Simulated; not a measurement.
# Lu (P6_3/mmc): coupling and resistivity by level of theory, part 2 of 4

Each step names its level of theory.

So far. Step 2 (Tight relaxation): The largest force is now zero by symmetry and the largest stress component 0.0070 GPa. Step 3 (Tight relaxation (LDA, PAW)): The largest force is now zero by symmetry and the largest stress component 7.1e-4 GPa, small enough for phonons.

## Step 4: Resistivity: LDA at its own relaxed cell (continued)

Level of this step: DFT LDA, scalar-relativistic, plane waves, PAW.

Solved on the 3×3×2 mesh alone; all other wavevectors are interpolated. Phonon branches along the path, in cm⁻¹:

| point | branch 1 | branch 2 | branch 3 | branch 4 | branch 5 | branch 6 |
| --- | --- | --- | --- | --- | --- | --- |
| Γ | 0 | 0 | 0 | 80 | 80 | 133 |
| M | 66 | 73 | 106 | 108 | 112 | 120 |
| K | 94 | 94 | 95 | 95 | 102 | 118 |
| Γ | 0 | 0 | 0 | 80 | 80 | 133 |
| A | 54 | 54 | 54 | 54 | 88 | 88 |
| L | 69 | 69 | 79 | 79 | 116 | 116 |
| H | 54 | 54 | 101 | 101 | 109 | 109 |
| A | 54 | 54 | 54 | 54 | 88 | 88 |
| jump to L | 69 | 69 | 79 | 79 | 116 | 116 |
| M | 66 | 73 | 106 | 108 | 112 | 120 |
| jump to H | 54 | 54 | 101 | 101 | 109 | 109 |
| K | 94 | 94 | 95 | 95 | 102 | 118 |

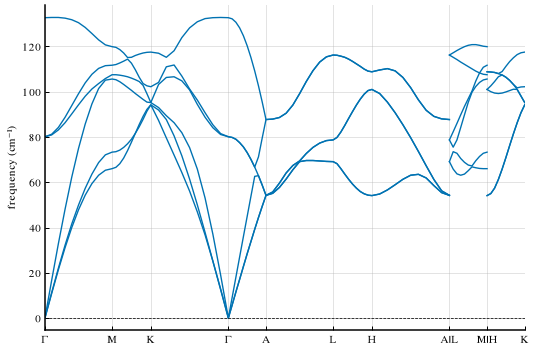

Phonon branches along the path.

The Eliashberg function α²F has structure finer than the step of the table below, so its rows give means over 1 meV, whole bins alone (the curve runs from 0.063 to 16.2 meV). Peaks (meV: height): α²F 6.8: 0.534, 10.2: 0.414, 13.1: 0.569; α²F tr 6.8: 0.662, 10.2: 0.470, 13.1: 0.682.

Table of Eliashberg function α²F by phonon energy; means over each step:

| phonon energy (meV) | α²F | α²F tr |
| --- | --- | --- |
| 1 | 5.9e-5 | 1.1e-5 |
| 2 | 9.6e-4 | 3.1e-4 |
| 3 | 0.00445 | 0.00199 |
| 4 | 0.0115 | 0.00701 |
| 5 | 0.0267 | 0.0192 |
| 6 | 0.0862 | 0.0801 |
| 7 | 0.480 | 0.583 |
| 8 | 0.386 | 0.457 |
| 9 | 0.285 | 0.292 |
| 10 | 0.375 | 0.408 |
| 11 | 0.348 | 0.382 |
| 12 | 0.301 | 0.331 |
| 13 | 0.399 | 0.466 |
| 14 | 0.279 | 0.332 |
| 15 | 0.0554 | 0.0561 |

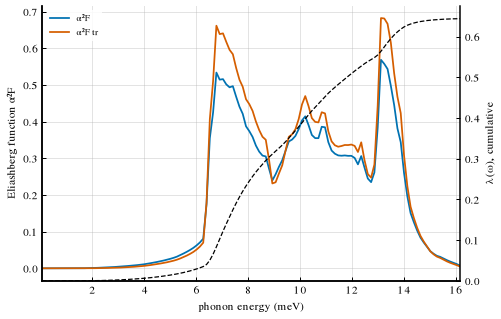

Eliashberg function α²F, plotted against phonon energy. The dashed line is the running λ.

Phonon-limited, linearised Boltzmann equation on a 12x12x8 mesh. Resistivity against temperature; values in μΩ cm:

| temperature (K) | along x | along z |
| --- | --- | --- |
| 20 | 0.360 | 0.184 |
| 50 | 5.32 | 2.90 |
| 80 | 11.4 | 6.15 |
| 100 | 15.2 | 8.21 |
| 150 | 24.3 | 13.2 |
| 200 | 33.1 | 18 |
| 273 | 45.9 | 25.0 |
| 300 | 50.6 | 27.6 |
| 400 | 68.3 | 37.2 |
| 500 | 86.2 | 46.9 |
| 600 | 104 | 56.6 |
| 800 | 142 | 76.4 |

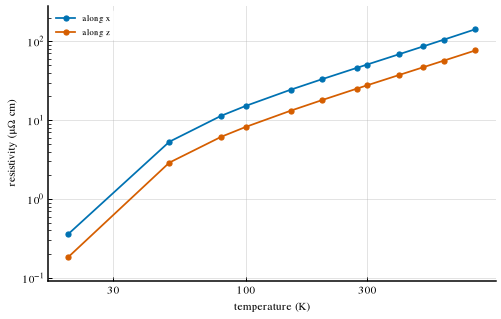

Resistivity against temperature.

Resistivity, by row:

| T (K) | ρ_xx (μΩ cm) | ρ_yy | ρ_zz | ρ by Ziman's lowest order, mean | ρ by relaxation times, mean | within 2 % of the coarser mesh |
| --- | --- | --- | --- | --- | --- | --- |
| 20 | 0.3596 | 0.3596 | 0.1836 | 0.4965 | 0.3117 | no |
| 50 | 5.324 | 5.324 | 2.895 | 5 | 4.287 | no |
| 80 | 11.36 | 11.36 | 6.151 | 10.08 | 9.063 | no |
| 100 | 15.17 | 15.17 | 8.212 | 13.35 | 12.09 | no |
| 150 | 24.28 | 24.28 | 13.16 | 21.26 | 19.36 | no |
| 200 | 33.13 | 33.13 | 18 | 29.01 | 26.43 | no |
| 273 | 45.91 | 45.91 | 25.03 | 40.25 | 36.66 | no |
| 300 | 50.64 | 50.64 | 27.62 | 44.42 | 40.44 | no |
| 400 | 68.27 | 68.27 | 37.24 | 60.01 | 54.56 | no |
| 500 | 86.23 | 86.23 | 46.91 | 75.94 | 68.92 | no |
| 600 | 104.5 | 104.5 | 56.65 | 92.25 | 83.52 | no |
| 800 | 141.8 | 141.8 | 76.42 | 125.8 | 113.3 | no |

Some points of the scattering mesh along the symmetry lines, up to three branches each (those of largest λ), at most 39 rows; the frequencies are those of the scattering step, which can differ from the solved and plainly interpolated ones; single rows converge slowly. Mode couplings:

| q1 | q2 | q3 | branch | ħω (meV) | λ_q | half width (meV) |
| --- | --- | --- | --- | --- | --- | --- |
| 0.3333 | 0 | 0 | 1 | 6.9 | 0.0934 | 0.0198 |
| 0.3333 | 0 | 0 | 3 | 10.9 | 0.106 | 0.0563 |
| 0.3333 | 0 | 0 | 5 | 12.43 | 0.132 | 0.0911 |
| 0.3333 | 0.3333 | 0 | 1 | 10.76 | 0.184 | 0.0951 |
| 0.3333 | 0.3333 | 0 | 2 | 10.76 | 0.184 | 0.0951 |
| 0.3333 | 0.3333 | 0 | 6 | 13.81 | 0.133 | 0.113 |
| 0 | 0 | 0.125 | 3 | 3.07 | 0.0969 | 0.00405 |
| 0 | 0 | 0.125 | 4 | 8.73 | 0.0954 | 0.0324 |
| 0 | 0 | 0.125 | 5 | 8.73 | 0.0954 | 0.0324 |
| 0.0833 | 0 | 0.5 | 3 | 6.74 | 0.0753 | 0.0152 |
| 0.0833 | 0 | 0.5 | 4 | 6.74 | 0.0753 | 0.0152 |
| 0.0833 | 0 | 0.5 | 5 | 11.33 | 0.073 | 0.0417 |
| 0.4167 | 0 | 0.5 | 1 | 8.44 | 0.189 | 0.0601 |
| 0.4167 | 0 | 0.5 | 2 | 8.44 | 0.189 | 0.0601 |
| 0.4167 | 0 | 0.5 | 3 | 9.53 | 0.103 | 0.0417 |
| 0.25 | 0.25 | 0.5 | 1 | 6.62 | 0.317 | 0.0617 |
| 0.25 | 0.25 | 0.5 | 2 | 6.62 | 0.317 | 0.0617 |
| 0.25 | 0.25 | 0.5 | 3 | 11.44 | 0.0843 | 0.0491 |
| 0.5 | 0 | 0.375 | 1 | 8 | 0.208 | 0.0592 |
| 0.5 | 0 | 0.375 | 3 | 9.47 | 0.169 | 0.0675 |
| 0.5 | 0 | 0.375 | 5 | 12.9 | 0.145 | 0.107 |
| 0.3333 | 0.3333 | 0.5 | 1 | 6.3 | 0.396 | 0.07 |
| 0.3333 | 0.3333 | 0.5 | 2 | 6.3 | 0.396 | 0.07 |
| 0.3333 | 0.3333 | 0.5 | 3 | 12.25 | 0.0996 | 0.0666 |
| 0.3333 | 0.3333 | 0 | 1 | 10.76 | 0.184 | 0.0951 |
| 0.3333 | 0.3333 | 0 | 2 | 10.76 | 0.184 | 0.0951 |
| 0.3333 | 0.3333 | 0 | 6 | 13.81 | 0.133 | 0.113 |

Largest shares of lambda; single rows converge slowly. Strongest modes:

| q1 | q2 | q3 | star | branch | ħω (meV) | λ_q | half width (meV) |
| --- | --- | --- | --- | --- | --- | --- | --- |
| 0.25 | 0.3333 | 0.375 | 24 | 1 | 6.471 | 0.3445 | 0.06423 |
| 0.1667 | 0.3333 | 0.375 | 24 | 1 | 6.637 | 0.2983 | 0.05849 |
| 0.25 | 0.3333 | 0.375 | 24 | 2 | 7.101 | 0.2897 | 0.06502 |
| 0.1667 | 0.3333 | 0.25 | 24 | 1 | 6.849 | 0.2628 | 0.05487 |
| 0.25 | 0.3333 | 0.25 | 24 | 1 | 7.286 | 0.2624 | 0.06201 |
| 0.08333 | 0.4167 | 0.375 | 24 | 1 | 7.266 | 0.248 | 0.05828 |
| 0.1667 | 0.3333 | 0.375 | 24 | 2 | 7.728 | 0.2389 | 0.06352 |
| 0.08333 | 0.4167 | 0.25 | 24 | 1 | 7.076 | 0.2387 | 0.05322 |

300 K. Table of cumulative share of the conductivity by mean free path:

| mean free path (nm) | along x | along z |
| --- | --- | --- |
| 0.891 | 0.00317 | 0.00372 |
| 1 | 0.00565 | 0.00385 |
| 1.12 | 0.00679 | 0.00496 |
| 1.26 | 0.0104 | 0.00884 |
| 1.41 | 0.0297 | 0.0375 |
| 1.58 | 0.0695 | 0.0638 |
| 1.78 | 0.196 | 0.145 |
| 2.00 | 0.249 | 0.294 |
| 2.24 | 0.301 | 0.496 |
| 2.51 | 0.497 | 0.650 |
| 2.82 | 0.582 | 0.775 |
| 3.16 | 0.754 | 0.848 |
| 3.55 | 0.839 | 0.892 |
| 3.98 | 0.902 | 0.96 |

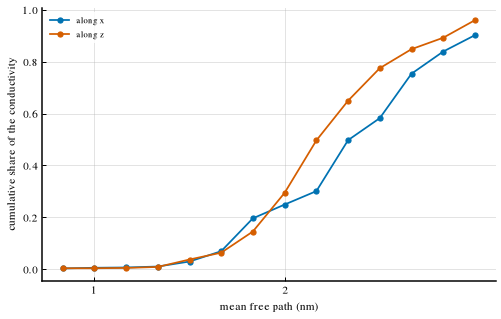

Cumulative share of the conductivity against mean free path.

Resistivity by mesh:

| mesh | T (K) | mean rho (μΩ cm) |
| --- | --- | --- |
| 12x12x8 | 20 | 0.3009 |
| 12x12x8 | 300 | 42.96 |
| 12x12x8 | 800 | 120 |
| 6x6x4 | 20 | 0.3837 |
| 6x6x4 | 300 | 57.41 |
| 6x6x4 | 800 | 151.4 |

Harmonic. Thermo, by row:

| T (K) | F_vib (meV/atom) | S (J/mol-atom/K) | C_V (J/mol-atom/K) |
| --- | --- | --- | --- |
| 0 | 16.01 | 0 | 0 |
| 50 | 14.5 | 9.137 | 15.32 |
| 100 | 6.14 | 22.33 | 21.84 |
| 150 | -7.96 | 31.56 | 23.48 |
| 200 | -26.16 | 38.41 | 24.11 |
| 250 | -47.52 | 43.83 | 24.4 |
| 300 | -71.42 | 48.29 | 24.56 |
| 350 | -97.46 | 52.09 | 24.66 |
| 400 | -125.3 | 55.38 | 24.73 |
| 450 | -154.8 | 58.3 | 24.77 |
| 500 | -185.7 | 60.91 | 24.8 |
| 550 | -217.9 | 63.28 | 24.83 |
| 600 | -251.2 | 65.44 | 24.85 |
| 650 | -285.7 | 67.43 | 24.86 |
| 700 | -321.1 | 69.27 | 24.87 |
| 750 | -357.4 | 70.99 | 24.88 |
| 800 | -394.6 | 72.59 | 24.89 |
| 850 | -432.7 | 74.1 | 24.89 |
| 900 | -471.4 | 75.52 | 24.9 |
| 950 | -510.9 | 76.87 | 24.9 |
| 1000 | -551.1 | 78.15 | 24.91 |

No LO-TO term; unit eigenvectors of the mass-weighted matrix. Modes at Γ:

| mode | frequency (cm⁻¹) | symmetry |
| --- | --- | --- |
| 1 | 0.0 | unnamed |
| 2 | 0.0 | unnamed |
| 3 | 0.0 | unnamed |
| 4 | 80.1 | E2g |
| 5 | 80.1 | E2g |
| 6 | 132.7 | B1g |

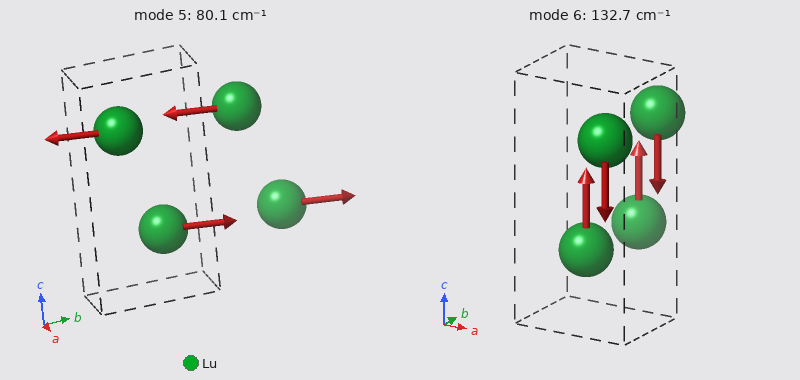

Displacement patterns of modes 5 and 6 at Γ; arrows are exaggerated. 1×2×1 cells are drawn.

Some states were left unconverged by the eigensolver. By its own test the run is not converged in the mesh. λ = 0.644 and 43.0 μΩ cm at 300 K. The run's own test puts 43 % between its two finest meshes on the component of the resistivity at 300 K that moves most, so it is not converged.

## Step 5: Relaxing tightly for phonons (PBEsol, PAW)

The cell is relaxed at this level, with tight thresholds.

This step: DFT PBEsol, scalar-relativistic, plane waves, PAW.

Contents of input.yaml:

```yaml
crystal:
  lattice:
    - [3.5047618326, 0.0, 0.0]
    - [-1.7523809163, 3.0352127812, 0.0]
    - [0.0, 0.0, 5.4630268267]
  atoms:
    - { symbol: Lu, position: [0.3333333333, 0.6666666667, 0.25] }
    - { symbol: Lu, position: [0.6666666667, 0.3333333333, 0.75] }
kpoints:
  mp_grid: { grid: [9, 9, 6] }
hamiltonian:
  xc: pbesol
scf:
  occupations: { method: methfessel_paxton, width: 0.2 }
output:
  forces: true
  stress: true
  eigenvalues: true
relax:
  adjacent_minimum: "off"
  f_tol: 0.001
  max_steps: 60
  cell: { stress_tol: 0.01 }
```

On the command line:

```bash
> dft run input.yaml --threads 4 --pin off --max-ram 10240MiB --backend cpu --events-out ev --progress --plain --runs-dir out
```

Numbers of over 12 decimals in the logs are rounded to 6 here.

The program printed:

```text
[the first part of the log is left out]
  E_xc         = -432.770569
  E_vxc        = -514.747476  (∫ρ·V_xc dr)
  E_paw        = -14511.668640  (= ΣΔE_a)
  E_vpaw       = 696.526971  (= ΣTr[D̂ρ^β])
  E_aug_tail   = 0.000067  (compensation charges beyond the density's cutoff)
  E_ewald      = -8613.033344
  E_core_change = 2.384335  (= ΣΔE_core)
  E_smearing   = 0.002208  (= −TS)
  E_closure    = -0.000000  (closes the sum)
  Σ components = -29222.970769   (vs F -29222.970769, Δ=0.00e0)
[...]
--- Stress (GPa, compression-positive) ---
       -0.000220       0.000000      -0.000000
       -0.000000      -0.000220      -0.000000
       -0.000000      -0.000000      -0.000050
  P = ⅓ Tr σ = -0.0002 GPa (-0.002 kbar)
--- Band table (eV; the first three rows and the last of 48) ---
[...]
--- Relaxed structure (5 steps of the walk, 5 accepted, 2 SCFs on fresh bases) ---
[...]
cell:  # Å, volume = 54.9094 Å³
    - [3.444284, 0, 0]
    - [-1.722142, 2.982837, -2.186292359031527e-18]
    - [0, -3.935069686806753e-18, 5.344632]
  atoms:
    - { symbol: Lu, position: [0.333333, 0.666667, 0.25] }
    - { symbol: Lu, position: [0.666667, 0.333333, 0.750000] }
```

Wall time 9 s (4 threads of Arm Neoverse V2, shared host); peak memory 0.4 GiB.

Step by step:

| step | energy less that of the first step (eV) | largest force component (eV/Å) | pressure (GPa) | volume (Å³) |
| --- | --- | --- | --- | --- |
| 1 | 0.0000 | 0.0000 | -2.59 | 58.11 |
| 2 | -0.0274 | 0.0000 | 0.39 | 54.51 |
| 3 | -0.0279 | 0.0000 | -0.03 | 54.95 |
| 4 | -0.0279 | 0.0000 | 0.00 | 54.92 |
| 5 | -0.0271 | 0.0000 | -0.01 | 54.92 |
| 6 | -0.0271 | 0.0000 | 0.00 | 54.91 |
| 7 | -0.0271 | 0.0000 | 0.00 | 54.91 |

The log counts 2 steps on a newly chosen plane-wave basis, not all of them marked here; energy and pressure can jump at such steps.

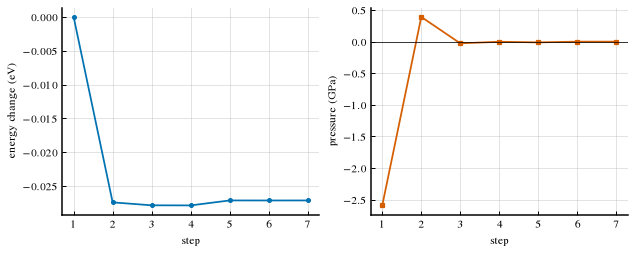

Energy and pressure along the relaxation.

| conventional cell, symmetrised | before | after | change |
| --- | --- | --- | --- |
| a (Å) | 3.505 | 3.444 | -1.7 % |
| b (Å) | 3.505 | 3.444 | -1.7 % |
| c (Å) | 5.463 | 5.345 | -2.2 % |
| volume (Å³/atom) | 29.06 | 27.45 | -5.5 % |

Final coordinates:

```cif
data_structure
_symmetry_space_group_name_H-M 'P 1'
_symmetry_Int_Tables_number 1
_cell_length_a 3.4443
_cell_length_b 3.4443
_cell_length_c 5.3446
_cell_angle_alpha 90.000
_cell_angle_beta 90.000
_cell_angle_gamma 120.000
_cell_volume 54.91
loop_
_atom_site_label
_atom_site_type_symbol
_atom_site_fract_x
_atom_site_fract_y
_atom_site_fract_z
_atom_site_occupancy
Lu1 Lu 0.33333 0.66667 0.25000 1
Lu2 Lu 0.66667 0.33333 0.75000 1
```

Numbers from this step:

- pressure: -1.63e-4 GPa
- volume per atom: 27.45 Å³

The largest force is now zero by symmetry and the largest stress component 2.2e-4 GPa, small enough for phonons.

## Step 6: Coupling and resistivity: PBEsol at its own relaxed cell

The functional sets the lattice constant, the bands and the force constants.

Contents of input.yaml:

```yaml
crystal:
  lattice:
    - [3.4442840393, 0.0, 0.0]
    - [-1.7221420196, 2.9828374759, 0.0]
    - [0.0, 0.0, 5.3446324896]
  atoms:
    - { symbol: Lu, position: [0.3333333333, 0.6666666667, 0.25] }
    - { symbol: Lu, position: [0.6666666667, 0.3333333333, 0.75] }
kpoints:
  mp_grid: { grid: [9, 9, 4] }
hamiltonian:
  xc: pbesol
scf:
  occupations: { method: methfessel_paxton, width: 0.2 }
output:
  eigenvalues: true
phonons:
  method: dfpt
  qmesh: [3, 3, 2]
  temperatures: { t_max: 1000, t_step: 50 }
  qpath:
    path:
      - [[0.0, 0.0, 0.0], [0.5, 0.0, 0.0], [0.33333333, 0.33333333, 0.0], [0.0, 0.0, 0.0], [0.0, 0.0, 0.5], [0.5, 0.0, 0.5], [0.33333333, 0.33333333, 0.5], [0.0, 0.0, 0.5]]
      - [[0.5, 0.0, 0.5], [0.5, 0.0, 0.0]]
      - [[0.33333333, 0.33333333, 0.5], [0.33333333, 0.33333333, 0.0]]
    npoints: 10
  electrical_resistivity:
    mesh: [12, 12, 8]
    temperatures: [20.0, 50.0, 80.0, 100.0, 150.0, 200.0, 273.0, 300.0, 400.0, 500.0, 600.0, 800.0]
  superconductivity: { mesh: [12, 12, 8], eliashberg_equations: false }
```

The program printed:

```text
[...]
Crystal: 2 atoms, lattice volume = 54.909 Å³
Basis set: ecut = 420 eV, 1085 PW (Γ), exchange–correlation on 48×48×72 points (8 copies of the dense FFT grid, shifted against one another)
Bands: 31, of which v1, the nominal top of the filled ones, is band 25 counted from 1 (24 counted from 0)
Symmetry: 24 space group operations
k-points: 36 of 324
[...]
SCF iter   1: F=—  HF=-29222.992299 eV  |F-HF|=—  |Δ(HF+E_count)|=         —  Δρ=2.84e-3  dr2=4.11e-3  ethr=1.77e-3  ⟨swp⟩=5.4  Hψ=4689  notcnv=0
[...]
SCF iter  11: F=-29222.982211 eV  HF=-29222.982211 eV  |F-HF|=1.09e-11  |Δ(HF+E_count)|=  1.46e-11  S|Δr|=    0.00e0  Δρ=7.15e-8  dr2=2.08e-12  ethr=1.00e-12  ⟨swp⟩=13.0  Hψ=8329  notcnv=0
SCF 1 converged in 11 iterations: F = -29222.982211 eV  dr2 = 2.08e-12
[...]
SCF iter   1: F=—  HF=-29222.992299 eV  |F-HF|=—  |Δ(HF+E_count)|=         —  Δρ=2.84e-3  dr2=4.11e-3  ethr=1.77e-3  ⟨swp⟩=5.4  Hψ=4689  notcnv=0
[...]
SCF iter  11: F=-29222.982211 eV  HF=-29222.982211 eV  |F-HF|=7.28e-12  |Δ(HF+E_count)|=  1.46e-11  S|Δr|=    0.00e0  Δρ=7.12e-8  dr2=2.07e-12  ethr=1.00e-12  ⟨swp⟩=4.8  Hψ=4265  notcnv=0
SCF 2 converged in 11 iterations: F = -29222.982211 eV  dr2 = 2.07e-12
[...]
SCF converged after 11 iterations
[...]
Free energy (F): -29222.982211 eV
[...]
Internal energy: -29222.988245 eV  (E = F + TS)
E sigma→0 (E₀):  -29222.983720 eV
Entropy (-TS):   0.006033 eV (3.017 meV/atom)
Fermi energy:    14.527590 eV
[...]
--- Band table (eV; the first three rows and the last of 36) ---
  k-point 0: bands = [... 21 lower, 9.7985, 9.8036, 12.0115, 15.4335, 16.7058, 16.7058, 17.2365, 17.5124, ... 2 higher]
  k-point 1: bands = [... 21 lower, 9.7992, 9.8029, 11.4907, 15.2813, 16.5079, 16.5079, 16.7450, 17.1131, ... 2 higher]
  k-point 2: bands = [... 21 lower, 9.8011, 10.0977, 10.0977, 15.7756, 15.7756, 16.5923, 16.5923, 16.5923, ... 2 higher]
  k-point 35: bands = [... 21 lower, 9.7771, 13.8648, 13.8648, 14.0140, 14.0140, 14.9560, 14.9560, 18.0215, ... 2 higher]
[...]
ASR residual: 2.971e-5 → 0.000e0 eV/Å²; symmetrization residual: 9.799e-10 eV/Å²
  ASR residual per site (eV/Å²): 2.97e-5 2.97e-5
  Γ frequencies (cm⁻¹): 0.00 0.00 0.00 78.12 78.12 128.93
--- Phonons (arbitrary-q DFPT): 6 irreducible q on the 3×3×2 mesh ---
[...]
interpolated dispersion: 93 rows × 6 modes
[...]
--- Electrical resistivity: potentials and phonons of a 3×3×2 supercell ---
[...]
at the Fermi level of each mesh (of a tensor a third of its trace):
[...]
12×12×8                     1.5294              4.3550    0.5753    0.6461           9.090
          6×6×4                     1.4855              3.8196    0.5495    0.6364           9.182
  resistivity on the deck's mesh, µΩ·cm:
[...]
20.00     3.0359e-1              no     3.7083e-1     3.7083e-1     1.6911e-1       5.0562e-1         3.2266e-1
     50.00      4.6935e0              no      5.6772e0      5.6772e0      2.7260e0        5.2254e0          4.4439e0
     80.00      1.0037e1              no      1.2156e1      1.2156e1      5.7994e0        1.0545e1          9.3833e0
    100.00      1.3402e1              no      1.6231e1      1.6231e1      7.7432e0        1.3958e1          1.2507e1
    150.00      2.1414e1              no      2.5917e1      2.5917e1      1.2410e1        2.2198e1          1.9965e1
    200.00      2.9173e1              no      3.5270e1      3.5270e1      1.6977e1        3.0239e1          2.7196e1
    273.00      4.0371e1              no      4.8739e1      4.8739e1      2.3635e1        4.1907e1          3.7646e1
    300.00      4.4516e1              no      5.3718e1      5.3718e1      2.6112e1        4.6244e1          4.1516e1
    400.00      5.9995e1              no      7.2297e1      7.2297e1      3.5392e1        6.2539e1          5.5978e1
    500.00      7.5742e1              no      9.1178e1      9.1178e1      4.4870e1        7.9266e1          7.0691e1
    600.00      9.1735e1              no      1.1033e2      1.1033e2      5.4548e1        9.6400e1          8.5618e1
    800.00      1.2422e2              no      1.4908e2      1.4908e2      7.4487e1        1.3160e2          1.1587e2
[...]
not converged in the mesh (λ; λ_tr; the resistivity at 20 K by 27.86 %; the resistivity at 50 K by 22.74 %; the resistivity at 80 K by 26.08 %; the resistivity at 100 K by 26.98 %; the resistivity at 150 K by 28.18 %; the resistivity at 200 K by 28.84 %; the resistivity at 273 K by 29.17 %; the resistivity at 300 K by 29.13 %; the resistivity at 400 K by 28.45 %; the resistivity at 500 K by 27.33 %; the resistivity [...]
  vibrations of 18 cells: unjudged by the run; compare a larger repeat
[...]
--- Superconductivity: potentials and phonons of a 3×3×2 supercell ---
[...]
mesh         λ    ħω_log (meV)  μ* declared at (meV)
        12×12×8    0.5753           9.090                9.784
          6×6×4    0.5495           9.182                9.865
  λ by the species' shares of the modes' patterns: Lu 0.5753
[...]
0.08      2.628         2.700             -             -             -             -              -
      0.10      2.116         2.169             -             -             -             -              -
      0.12      1.656         1.694             -             -             -             -              -
      0.13      1.447         1.479             -             -             -             -              -
      0.14      1.252         1.279             -             -             -             -              -
      0.16      0.907         0.925             -             -             -             -              -
      0.20      0.401         0.408             -             -             -             -              -
[...]
vibrations of 18 cells: unjudged by the run; compare a larger repeat
[...]
```

Elapsed: 4.7 min, on 4 threads; peak memory 4.9 GiB; 18 min of CPU time.

Numbers from this step:

```
zero point energy                                 : 0.03186 eV/cell
highest frequency, solved or plainly interpolated : 128.9 cm⁻¹
Debye temperature (second moment)                 : 165 K
resistivity at 300 K                              : 44.52 μΩ cm, mean of the axes
coupling constant λ                               : 0.5753
density of states at the Fermi level              : 1.529 states/eV a spin and cell
log mean phonon energy ħω_log                     : 9.09 meV
transport coupling constant λ_tr                  : 0.6426, 0.6426, 0.6531 (xx, yy, zz)
Drude plasma energy                               : 3.706, 3.706, 5.425 eV (xx, yy, zz)
resistivity times mean free path                  : 13.64, 13.64, 5.998 × 10⁻¹⁶ Ω m² (xx, yy, zz)
second-moment phonon energy ħω₂                   : 9.784 meV
coupling λ by branch                              : 0.144, 0.12, 0.0908, 0.0845, 0.0795, 0.0567 (branches by rank of frequency)
```

Phonon-limited, linearised Boltzmann equation on a 12x12x8 mesh. Table of resistivity by temperature; values in μΩ cm:

| temperature (K) | along x | along z |
| --- | --- | --- |
| 20 | 0.371 | 0.169 |
| 50 | 5.68 | 2.73 |
| 80 | 12.2 | 5.80 |
| 100 | 16.2 | 7.74 |
| 150 | 25.9 | 12.4 |
| 200 | 35.3 | 17.0 |
| 273 | 48.7 | 23.6 |
| 300 | 53.7 | 26.1 |
| 400 | 72.3 | 35.4 |
| 500 | 91.2 | 44.9 |
| 600 | 110 | 54.5 |
| 800 | 149 | 74.5 |

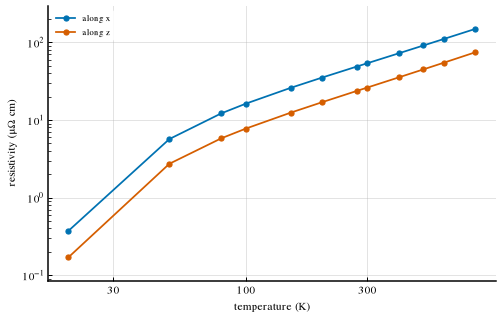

Resistivity against temperature.

By its own test the run is not converged in the mesh. λ = 0.575 and 44.5 μΩ cm at 300 K, against 0.644 and 43.0 in the run with LDA at its own relaxed cell (-10.7 % and +3.6 %). N(E_F) moves by +7.9 % and the coupling-weighted phonon energy by -0.2 %; λ goes as N/ω², which would give +8.3 % if the matrix elements stayed. The run's own test puts 29 % between its two finest meshes on the component of the resistivity at 300 K that moves most, more than that change; on the next coarser mesh the mean ρ changes by -1.4 % between the two runs, against +3.6 % on the finest.

(Part 2 of 4 ends here.)

[Logs are printed without paths, hosts, clocks, repeated set-up lines and the standing remarks that a program may print on its own settings, such as how far it seeks lower states.]

[Hosts, paths, dates, database ids (printed as entryN), source tags and the programs' standing remarks are cut or masked in the printed files.]
